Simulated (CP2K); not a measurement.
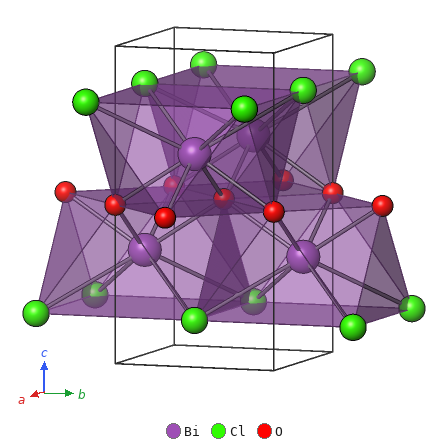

System: BiClO, space group P4/nmm (No. 129). The picture shows the conventional cell.

Starting cell:
```cif
data_structure
_symmetry_space_group_name_H-M 'P 1'
_symmetry_Int_Tables_number 1
_cell_length_a 3.8855
_cell_length_b 3.8855
_cell_length_c 7.3489
_cell_angle_alpha 90.000
_cell_angle_beta 90.000
_cell_angle_gamma 90.000
_cell_volume 110.95
loop_
_atom_site_label
_atom_site_type_symbol
_atom_site_fract_x
_atom_site_fract_y
_atom_site_fract_z
_atom_site_occupancy
Bi1 Bi 0.00000 0.50000 0.67096 1
Bi2 Bi 0.50000 0.00000 0.32904 1
Cl1 Cl 0.50000 0.00000 0.85280 1
Cl2 Cl 0.00000 0.50000 0.14720 1
O1 O 0.50000 0.50000 0.50000 1
O2 O 0.00000 0.00000 0.50000 1
```

Computed with CP2K 2026.2: DFT in Gaussian orbitals with a plane-wave density, no spin polarisation; energies at scaled volumes of the given cell, shape and fractions fixed, counted from the fit's minimum, third-order Birch-Murnaghan fit. Level: PBEsol.

- k mesh: 7×7×4
- occupations: Fermi–Dirac
- smearing width: 0.05 eV
- potentials: GTH PBE with UZH TZVP basis
- density cutoff: 8163 eV
- program settings: ngrids 4, basis sets Bi TZVP-MOLOPT-PBE-GTH-q5, basis sets Cl TZVP-MOLOPT-PBE-GTH-q7, basis sets O TZVP-MOLOPT-PBE-GTH-q6, cutoff ry 600 Ry

Describe the result: the energy and pressure against volume. The volume takes the values 17.38, 17.75, 18.12, 18.49, 18.86, 19.23, 19.60 Å³/atom.

A third-order Birch–Murnaghan fit gives V0 = 19.18 Å³/atom, B0 = 94.6 GPa and B′ = 4.6. The energy is 59.84 meV/atom at volume 17.38 Å³/atom and 2.61 meV/atom at 19.60 Å³/atom; the lowest computed point is at volume 19.23 Å³/atom (0.03 meV/atom), and no other minimum shows. The pressure falls from 11.67 GPa at volume 17.38 Å³/atom to −1.96 GPa at 19.60 Å³/atom, and changes sign near 19.18 Å³/atom.

```csv
volume (Å³/atom),energy (meV/atom),pressure (GPa)
17.38,59.84,11.67
17.75,36.32,8.76
18.12,19.17,6.14
18.49,7.86,3.78
18.86,1.62,1.66
19.23,0.03,-0.25
19.60,2.61,-1.96
```

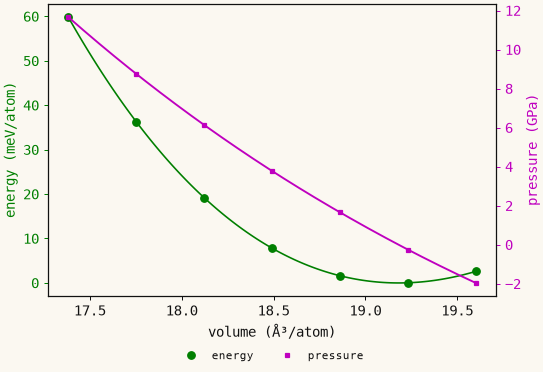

Note: spin-orbit coupling left out, heavy elements; shape and atomic fractions are frozen while scaling, which makes layered, chain and framework solids too stiff.

The PBEsol equation of state behind this (6 atoms in its input) took 2.3 min of wall time on 4 threads of Arm Neoverse V2. The host was shared, so the time is rough.
